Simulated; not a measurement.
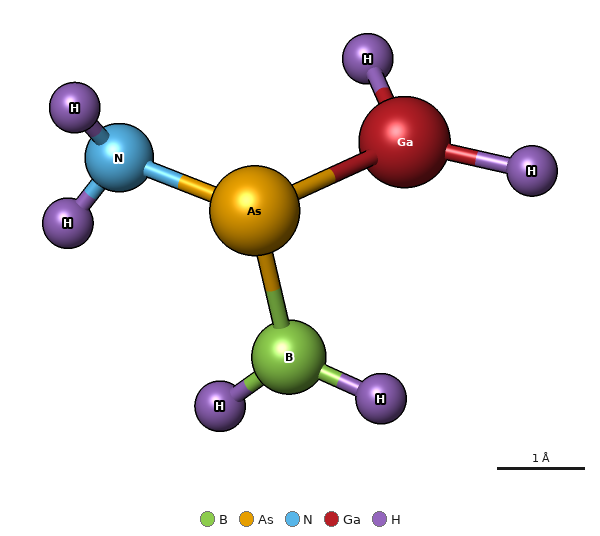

*The structure as given in the input (ball-and-stick view, seen at a tilt). Sticks mark near contacts.*

Bond lengths as drawn: As–B 1.94 Å, As–Ga 2.42 Å, As–N 1.86 Å, B–H 1.20 Å, Ga–H 1.56 to 1.57 Å and H–N 1.01 Å.

## Run report: GaBAsNH$_{6}$, molecular dynamics (part 1 of 3)

- system: GaBAsNH$_{6}$
- method: RKS PBE-d3bjatm/def2-SVP

The geometry comes from this level: PBE0-D4/def2-TZVP.

The program's output:
```
Functional definition: PBE
  name "PBE"
  cite "Perdew, Burke & Ernzerhof, Phys. Rev. Lett. 77, 3865 (1996) doi:10.1103/PhysRevLett.77.3865"
  parent pbe
  parameter kappa = 0.804
  parameter beta = 0.06672455060314922
  exchange = pbe_x(kappa = kappa, mu = beta*pi^2/3)
  correlation = pbe_c(beta = beta)
1392 factors; their error is unknown
mean field evaluation 1: about -115435.1846 eV, gradient 7.3e1 eV
mean field evaluation 2: about -115366.2798 eV, gradient 1.5e2 eV
mean field evaluation 4: about -115445.5731 eV, gradient 1.8e1 eV
mean field evaluation 8: about -115446.6493 eV, gradient 3.1e-1 eV
mean field evaluation 16: about -115446.5715 eV, gradient 1.3e-3 eV
mean field -115446.57150750 eV, -4242.5832504039 hartree, gradient 1.7e-5 eV, S^2 0.000000; 0 other end points of the search recorded, 0 dependent functions left out
the calculation of the forces begins
reference -115446.57155044 eV, -4242.5832519820 hartree; 41, 41 occupied and 81, 81 virtual orbitals, 1392 factors
md step     0: t =     0.00 fs  T =  1350.0 K  F+E_penalty+E_count = -115446.79450314 eV  E_kin = 1.745010 eV  (29 SCF iters)
these checks for a lower state are left out or cut short: starts, cluster_reference, orbital_swaps, neighbouring_geometries, increment
1392 factors; their error is unknown
mean field -115446.10984181 eV, -4242.5662845029 hartree, gradient 2.0e-5 eV, S^2 0.000000; 0 other end points of the search recorded, 0 dependent functions left out
the calculation of the forces begins
reference -115446.10988514 eV, -4242.5662860952 hartree; 41, 41 occupied and 81, 81 virtual orbitals, 1392 factors
md step     1: t =     2.00 fs  T =  1150.8 K  F+E_penalty+E_count = -115446.33038123 eV  E_kin = 1.487527 eV  (30 SCF iters, 5 dispersion substeps)
[... from here on the SCF iterations and repeated set-up lines of each step are left out, up to the last step ...]
md step     2: t =     4.00 fs  T =  1110.7 K  F+E_penalty+E_count = -115446.09444083 eV  E_kin = 1.435663 eV  (31 SCF iters, 5 dispersion substeps)
md step     3: t =     6.00 fs  T =  1075.0 K  F+E_penalty+E_count = -115446.15157732 eV  E_kin = 1.389527 eV  (30 SCF iters, 5 dispersion substeps)
md step     4: t =     8.00 fs  T =   800.6 K  F+E_penalty+E_count = -115445.94280458 eV  E_kin = 1.034841 eV  (30 SCF iters, 5 dispersion substeps)
md step     5: t =    10.00 fs  T =   847.2 K  F+E_penalty+E_count = -115446.10170516 eV  E_kin = 1.095041 eV  (30 SCF iters, 5 dispersion substeps)
md step     6: t =    12.00 fs  T =   581.5 K  F+E_penalty+E_count = -115445.68190014 eV  E_kin = 0.751696 eV  (30 SCF iters, 5 dispersion substeps)
md step     7: t =    14.00 fs  T =   638.2 K  F+E_penalty+E_count = -115445.78743081 eV  E_kin = 0.824901 eV  (30 SCF iters, 5 dispersion substeps)
md step     8: t =    16.00 fs  T =   621.3 K  F+E_penalty+E_count = -115445.75179888 eV  E_kin = 0.803139 eV  (31 SCF iters, 5 dispersion substeps)
md step     9: t =    18.00 fs  T =   491.4 K  F+E_penalty+E_count = -115445.65591771 eV  E_kin = 0.635124 eV  (30 SCF iters, 5 dispersion substeps)
md step    10: t =    20.00 fs  T =   535.3 K  F+E_penalty+E_count = -115445.61458530 eV  E_kin = 0.691934 eV  (29 SCF iters, 5 dispersion substeps)
md step    11: t =    22.00 fs  T =   594.3 K  F+E_penalty+E_count = -115445.79123354 eV  E_kin = 0.768221 eV  (30 SCF iters, 5 dispersion substeps)
md step    12: t =    24.00 fs  T =   613.3 K  F+E_penalty+E_count = -115445.70816016 eV  E_kin = 0.792739 eV  (30 SCF iters, 5 dispersion substeps)
md step    13: t =    26.00 fs  T =   512.2 K  F+E_penalty+E_count = -115445.63631601 eV  E_kin = 0.662044 eV  (31 SCF iters, 5 dispersion substeps)
md step    14: t =    28.00 fs  T =   678.5 K  F+E_penalty+E_count = -115445.81313386 eV  E_kin = 0.876975 eV  (32 SCF iters, 5 dispersion substeps)
md step    15: t =    30.00 fs  T =   626.1 K  F+E_penalty+E_count = -115445.56671897 eV  E_kin = 0.809268 eV  (31 SCF iters, 5 dispersion substeps)
md step    16: t =    32.00 fs  T =   663.3 K  F+E_penalty+E_count = -115445.66850399 eV  E_kin = 0.857409 eV  (30 SCF iters, 5 dispersion substeps)
md step    17: t =    34.00 fs  T =   820.5 K  F+E_penalty+E_count = -115445.69070165 eV  E_kin = 1.060616 eV  (32 SCF iters, 5 dispersion substeps)
md step    18: t =    36.00 fs  T =   891.8 K  F+E_penalty+E_count = -115445.85547298 eV  E_kin = 1.152732 eV  (32 SCF iters, 5 dispersion substeps)
md step    19: t =    38.00 fs  T =   882.5 K  F+E_penalty+E_count = -115445.67677311 eV  E_kin = 1.140675 eV  (31 SCF iters, 5 dispersion substeps)
md step    20: t =    40.00 fs  T =   959.8 K  F+E_penalty+E_count = -115445.92256652 eV  E_kin = 1.240601 eV  (30 SCF iters, 5 dispersion substeps)
md step    21: t =    42.00 fs  T =   991.7 K  F+E_penalty+E_count = -115445.85443236 eV  E_kin = 1.281813 eV  (30 SCF iters, 5 dispersion substeps)
md step    22: t =    44.00 fs  T =   881.3 K  F+E_penalty+E_count = -115445.74518502 eV  E_kin = 1.139121 eV  (30 SCF iters, 5 dispersion substeps)
md step    23: t =    46.00 fs  T =  1119.5 K  F+E_penalty+E_count = -115446.15289327 eV  E_kin = 1.447065 eV  (31 SCF iters, 5 dispersion substeps)
md step    24: t =    48.00 fs  T =   953.1 K  F+E_penalty+E_count = -115445.85990447 eV  E_kin = 1.231993 eV  (30 SCF iters, 5 dispersion substeps)
md step    25: t =    50.00 fs  T =  1145.9 K  F+E_penalty+E_count = -115446.15501435 eV  E_kin = 1.481165 eV  (29 SCF iters, 5 dispersion substeps)
md step    26: t =    52.00 fs  T =   950.1 K  F+E_penalty+E_count = -115445.93634008 eV  E_kin = 1.228131 eV  (30 SCF iters, 5 dispersion substeps)
md step    27: t =    54.00 fs  T =   978.6 K  F+E_penalty+E_count = -115445.96710354 eV  E_kin = 1.264965 eV  (30 SCF iters, 5 dispersion substeps)
md step    28: t =    56.00 fs  T =   968.1 K  F+E_penalty+E_count = -115445.81860122 eV  E_kin = 1.251404 eV  (30 SCF iters, 5 dispersion substeps)
md step    29: t =    58.00 fs  T =   907.0 K  F+E_penalty+E_count = -115445.65374819 eV  E_kin = 1.172376 eV  (29 SCF iters, 5 dispersion substeps)
md step    30: t =    60.00 fs  T =   849.8 K  F+E_penalty+E_count = -115445.60035820 eV  E_kin = 1.098411 eV  (30 SCF iters, 5 dispersion substeps)
md step    31: t =    62.00 fs  T =   705.6 K  F+E_penalty+E_count = -115445.40606147 eV  E_kin = 0.912014 eV  (31 SCF iters, 5 dispersion substeps)
md step    32: t =    64.00 fs  T =   813.1 K  F+E_penalty+E_count = -115445.71198209 eV  E_kin = 1.051025 eV  (30 SCF iters, 5 dispersion substeps)
md step    33: t =    66.00 fs  T =   978.9 K  F+E_penalty+E_count = -115445.78014875 eV  E_kin = 1.265318 eV  (31 SCF iters, 5 dispersion substeps)
md step    34: t =    68.00 fs  T =  1146.7 K  F+E_penalty+E_count = -115446.14661537 eV  E_kin = 1.482257 eV  (30 SCF iters, 5 dispersion substeps)
md step    35: t =    70.00 fs  T =  1294.1 K  F+E_penalty+E_count = -115446.01485358 eV  E_kin = 1.672789 eV  (32 SCF iters, 5 dispersion substeps)
md step    36: t =    72.00 fs  T =  1196.9 K  F+E_penalty+E_count = -115445.95857357 eV  E_kin = 1.547161 eV  (31 SCF iters, 5 dispersion substeps)
md step    37: t =    74.00 fs  T =  1133.5 K  F+E_penalty+E_count = -115445.96188048 eV  E_kin = 1.465146 eV  (30 SCF iters, 5 dispersion substeps)
md step    38: t =    76.00 fs  T =   979.0 K  F+E_penalty+E_count = -115445.81201282 eV  E_kin = 1.265445 eV  (31 SCF iters, 5 dispersion substeps)
md step    39: t =    78.00 fs  T =  1002.6 K  F+E_penalty+E_count = -115445.85369519 eV  E_kin = 1.296015 eV  (31 SCF iters, 5 dispersion substeps)
md step    40: t =    80.00 fs  T =   999.2 K  F+E_penalty+E_count = -115445.75122141 eV  E_kin = 1.291521 eV  (32 SCF iters, 5 dispersion substeps)
md step    41: t =    82.00 fs  T =  1048.0 K  F+E_penalty+E_count = -115445.79245131 eV  E_kin = 1.354644 eV  (30 SCF iters, 5 dispersion substeps)
md step    42: t =    84.00 fs  T =  1047.1 K  F+E_penalty+E_count = -115445.80533282 eV  E_kin = 1.353425 eV  (32 SCF iters, 5 dispersion substeps)
md step    43: t =    86.00 fs  T =  1110.5 K  F+E_penalty+E_count = -115446.04214903 eV  E_kin = 1.435383 eV  (30 SCF iters, 5 dispersion substeps)
md step    44: t =    88.00 fs  T =  1040.2 K  F+E_penalty+E_count = -115445.84320048 eV  E_kin = 1.344573 eV  (29 SCF iters, 5 dispersion substeps)
md step    45: t =    90.00 fs  T =   920.7 K  F+E_penalty+E_count = -115445.69298959 eV  E_kin = 1.190059 eV  (30 SCF iters, 5 dispersion substeps)
md step    46: t =    92.00 fs  T =   939.5 K  F+E_penalty+E_count = -115445.68346940 eV  E_kin = 1.214386 eV  (31 SCF iters, 5 dispersion substeps)
md step    47: t =    94.00 fs  T =  1042.9 K  F+E_penalty+E_count = -115445.60737187 eV  E_kin = 1.348020 eV  (30 SCF iters, 5 dispersion substeps)
md step    48: t =    96.00 fs  T =  1187.6 K  F+E_penalty+E_count = -115445.78390309 eV  E_kin = 1.535054 eV  (32 SCF iters, 5 dispersion substeps)
md step    49: t =    98.00 fs  T =  1044.3 K  F+E_penalty+E_count = -115445.71123760 eV  E_kin = 1.349902 eV  (30 SCF iters, 5 dispersion substeps)
these checks for a lower state are left out or cut short: starts, cluster_reference, orbital_swaps, neighbouring_geometries, increment
1392 factors; their error is unknown
mean field -115445.65270988 eV, -4242.5494852142 hartree, gradient 7.2e-6 eV, S^2 0.000000; 0 other end points of the search recorded, 0 dependent functions left out
the calculation of the forces begins
reference -115445.65275288 eV, -4242.5494867945 hartree; 41, 41 occupied and 81, 81 virtual orbitals, 1392 factors
1392 factors; their error is unknown
mean field evaluation 416: about -115445.6527 eV, gradient 9.2e-6 eV
mean field -115445.65270988 eV, -4242.5494852142 hartree, gradient 9.2e-6 eV, S^2 0.000000; 1 other end points of the search recorded, 0 dependent functions left out
the calculation of the forces begins
reference -115445.65275288 eV, -4242.5494867945 hartree; 41, 41 occupied and 81, 81 virtual orbitals, 1392 factors
md step    50: t =   100.00 fs  T =  1295.5 K  F+E_penalty+E_count = -115445.86913801 eV  E_kin = 1.674607 eV  (32 SCF iters, 5 dispersion substeps)
```

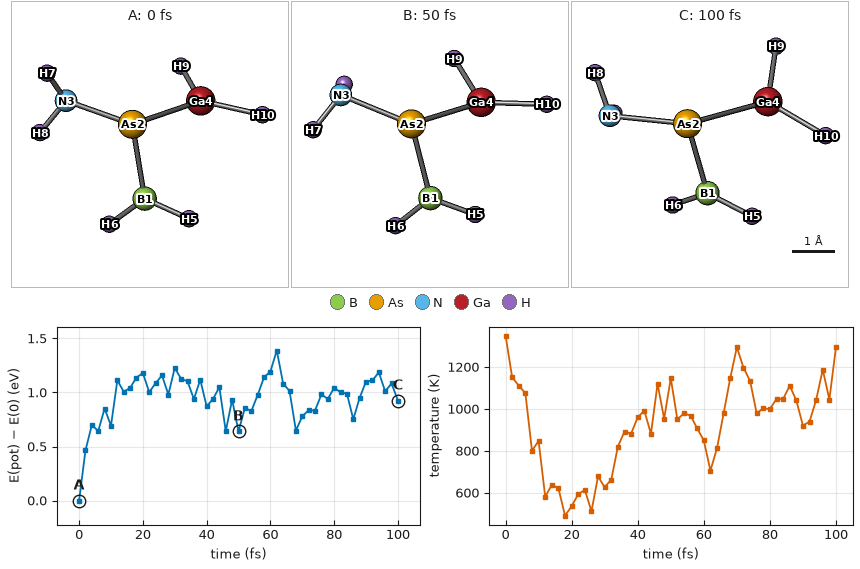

*Frames of the molecular dynamics (ball-and-stick, seen at a tilt) above the curves, on which the letters mark them.*

The trajectory kept here has 51 frames over 100 fs. The temperature starts at 1350 K, ranges from 491 to 1350 K and averages 1028 K over the second half. The potential energy ends 0.925 eV above its first value. After an unweighted best fit of the last frame on the first, the root-mean-square displacement is 0.81 Å, and H7 has moved furthest (1.66 Å).

```
Total energy: -115445.86918102 eV, -4242.5574403817 hartree
Atom 0 at    -1.311830     0.320596    -0.859393 Å, force     0.309323    -0.094109     0.848129 eV/Å
Atom 1 at     0.275236    -0.832216    -1.093407 Å, force     0.465897    -0.083773     0.467802 eV/Å
Atom 2 at    -0.223412    -2.361447     0.044413 Å, force     1.953405     0.274684     2.049758 eV/Å
Atom 3 at     1.022632     1.505123     0.237770 Å, force     0.182265     0.157293    -1.034521 eV/Å
Atom 4 at    -1.472692     1.359265    -1.488611 Å, force    -0.068191    -0.337371     0.092169 eV/Å
Atom 5 at    -1.989215    -0.066196     0.090923 Å, force    -0.342695     0.297607    -0.366873 eV/Å
Atom 6 at    -0.327866    -1.899741     0.996085 Å, force    -0.796447    -0.207509    -0.833577 eV/Å
Atom 7 at     0.647814    -2.938609     0.392703 Å, force    -1.187737     0.954926    -1.522053 eV/Å
Atom 8 at     2.166596     1.721464     1.403149 Å, force    -0.629052    -0.371359    -0.290766 eV/Å
Atom 9 at     0.753761     2.812154    -0.763630 Å, force     0.113231    -0.590387     0.589931 eV/Å
Dipole moment:     0.278476     0.011109     0.371775 e Å
```

Trajectory as extended XYZ (Å, eV, eV/Å), 51 frames, from step=0 to step=50:
```
10
Properties=species:S:1:pos:R:3:forces:R:3 step=0 time_fs=0.0 energy=-115446.79450 temperature=1350.0
B    -1.2999    0.3334   -0.8213    0.2872  -0.0426   0.0529
As    0.3740   -0.6505   -0.7374    0.1102  -0.0215  -0.3264
N     0.2360   -1.7733    0.7363    0.2718   0.4879   0.2110
Ga    1.1854    1.4335    0.1892   -0.1254  -0.0116  -0.0011
H    -1.3512    1.2421   -1.5966   -0.0200   0.3643  -0.3304
H    -2.2563    0.0238   -0.1735   -0.3903  -0.1457   0.2663
H     0.7966   -2.6047    0.6069    0.3920  -0.5463  -0.0473
H    -0.7215   -2.0500    0.9130   -0.6338  -0.1874   0.1332
H     1.5991    1.4373    1.6975    0.0507  -0.0227   0.1718
H     1.4378    2.6082   -0.8142    0.0576   0.1256  -0.1300
10
Properties=species:S:1:pos:R:3:forces:R:3 step=1 time_fs=2.0 energy=-115446.33038 temperature=1150.8
B    -1.3105    0.3803   -0.8235   -0.2748   0.0166   0.0510
As    0.3743   -0.6538   -0.7343   -0.1675   0.3336  -0.6158
N     0.2496   -1.7856    0.7293    4.6997  -2.6631  -0.4980
Ga    1.1879    1.4303    0.1893   -0.3723  -0.4857   0.4944
H    -1.4030    1.2745   -1.6590    0.2542  -0.1278   0.1469
H    -2.3312    0.1467   -0.1679    0.4024  -0.1165  -0.1068
H     0.7847   -2.7980    0.5365   -1.4523   3.2752   0.4534
H    -0.6654   -2.0512    0.8631   -3.4152  -0.8459   0.5991
H     1.5389    1.5718    1.7022    0.0986  -0.1494   0.2424
H     1.3826    2.5627   -0.7899    0.2273   0.7629  -0.7666
10
Properties=species:S:1:pos:R:3:forces:R:3 step=2 time_fs=4.0 energy=-115446.09444 temperature=1110.7
B    -1.3194    0.4227   -0.8275   -0.8720   0.2805  -0.1143
As    0.3738   -0.6566   -0.7309   -0.3603   0.6472  -0.9151
N     0.2778   -1.8044    0.7157    0.0695  -4.4139   0.3203
Ga    1.1910    1.4260    0.1890   -0.4783  -0.6235   0.9463
H    -1.4440    1.3212   -1.7117    0.5200  -0.6275   0.6527
H    -2.4083    0.2608   -0.1800    1.1031  -0.2034  -0.3714
H     0.7206   -2.8852    0.4899   -1.1279   3.7449   0.4368
H    -0.7351   -2.0748    0.8448    0.7394   0.4032   0.0799
H     1.4908    1.7161    1.7056    0.1115  -0.2963   0.1109
H     1.3191    2.5396   -0.7856    0.2950   1.0888  -1.1462
10
Properties=species:S:1:pos:R:3:forces:R:3 step=3 time_fs=6.0 energy=-115446.15158 temperature=1075.0
B    -1.3301    0.4641   -0.8347   -1.0091   0.1358  -0.0379
As    0.3726   -0.6584   -0.7270   -0.5438   0.7987  -0.9133
N     0.3047   -1.8388    0.7039   -2.7978  -2.7984   0.7841
Ga    1.1916    1.4200    0.1894   -0.4378   0.1282   0.7437
H    -1.4667    1.3465   -1.7317    0.6727  -0.5950   0.6160
H    -2.4580    0.3608   -0.2108    1.3600  -0.3582  -0.3527
H     0.6269   -2.8403    0.4449   -0.0442   1.8206   0.0595
H    -0.7814   -2.0764    0.8469    2.4419   0.7911  -0.0456
H     1.4539    1.8563    1.7031    0.1112  -0.4647  -0.1096
H     1.2660    2.5659   -0.8153    0.2468   0.5421  -0.7442
10
Properties=species:S:1:pos:R:3:forces:R:3 step=4 time_fs=8.0 energy=-115445.94280 temperature=800.6
B    -1.3432    0.4997   -0.8425   -0.4285  -0.2980   0.0918
As    0.3711   -0.6603   -0.7228   -0.7087   0.8641  -0.6593
N     0.3204   -1.8800    0.6996   -4.2853   4.3299   2.5549
Ga    1.1897    1.4133    0.1919   -0.3860   1.0694   0.1537
H    -1.4623    1.3535   -1.7239    0.7108  -0.1810   0.1457
H    -2.4574    0.4448   -0.2576    0.9101  -0.5296   0.0230
H     0.5448   -2.7261    0.3810    2.0275  -5.0401  -2.1625
H    -0.7457   -2.0597    0.8677    1.8401   0.6282   0.1190
H     1.4353    1.9775    1.6786    0.1192  -0.5923  -0.1579
H     1.2278    2.6145   -0.8648    0.2007  -0.2506  -0.1085
10
Properties=species:S:1:pos:R:3:forces:R:3 step=5 time_fs=10.0 energy=-115446.10170 temperature=847.2
B    -1.3576    0.5304   -0.8498    0.9856  -0.6588  -0.1725
As    0.3693   -0.6619   -0.7181   -0.8459   1.0534  -0.5878
N     0.3254   -1.9017    0.7033    1.0353  -0.4395  -0.5738
Ga    1.1883    1.4065    0.1941   -0.3845   1.6277  -0.2590
H    -1.4369    1.3661   -1.7137    0.7136   0.2126  -0.3339
H    -2.4202    0.5174   -0.3139   -0.3950  -0.6724   0.7784
H     0.5348   -2.8094    0.2318    0.2542   0.3518   0.2438
H    -0.6440   -2.0171    0.8986   -1.6925  -0.0964   0.7630
H     1.4352    2.0797    1.6369    0.1339  -0.6790  -0.0841
H     1.1906    2.6494   -0.9012    0.1954  -0.6995   0.2258
10
Properties=species:S:1:pos:R:3:forces:R:3 step=6 time_fs=12.0 energy=-115445.68190 temperature=581.5
B    -1.3700    0.5608   -0.8559    2.1332  -0.8055  -0.5473
As    0.3677   -0.6628   -0.7135   -0.9825   1.1658  -0.5026
N     0.3375   -1.9192    0.7059    2.5843  -2.3433  -2.5008
Ga    1.1873    1.3987    0.1953   -0.3794   1.8798  -0.3555
H    -1.3973    1.3916   -1.7167    0.6810   0.2930  -0.4738
H    -2.3999    0.5811   -0.3457   -1.4197  -0.6812   1.2919
H     0.5198   -2.8722    0.0939   -0.5372   2.4636   1.9571
H    -0.6078   -1.9805    0.9602   -2.4228  -0.3896   0.8915
H     1.4441    2.1600    1.5967    0.1386  -0.7652  -0.0326
H     1.1596    2.6535   -0.9135    0.2045  -0.8174   0.2723
10
Properties=species:S:1:pos:R:3:forces:R:3 step=7 time_fs=14.0 energy=-115445.78743 temperature=638.2
B    -1.3754    0.5885   -0.8627    1.3694  -0.8258  -0.0909
As    0.3652   -0.6640   -0.7110   -1.0623   1.1979  -0.3566
N     0.3599   -1.9438    0.7024   -1.5246  -1.6385  -1.1536
Ga    1.1855    1.3914    0.1951   -0.3613   1.7598  -0.1809
H    -1.3435    1.4163   -1.7312    0.5256   0.1898  -0.3574
H    -2.4326    0.6238   -0.3220   -0.4732  -0.6003   0.7072
H     0.4672   -2.8357    0.0430   -0.4311   1.6247   1.8564
H    -0.6659   -1.9626    1.0510    1.6025  -0.2969  -0.4744
H     1.4550    2.2113    1.5649    0.1397  -0.8290  -0.0039
H     1.1300    2.6069   -0.9101    0.2151  -0.5818   0.0540
```

Timing: the run behind this (10 atoms in its input) took 60 s of wall time on 4 threads of Arm Neoverse V2. Command: `dft run in.yaml --threads 4 --pin off --events-out ev --progress --plain --max-ram 10444MiB`. The host was shared, so the time is rough. The program was a development build.
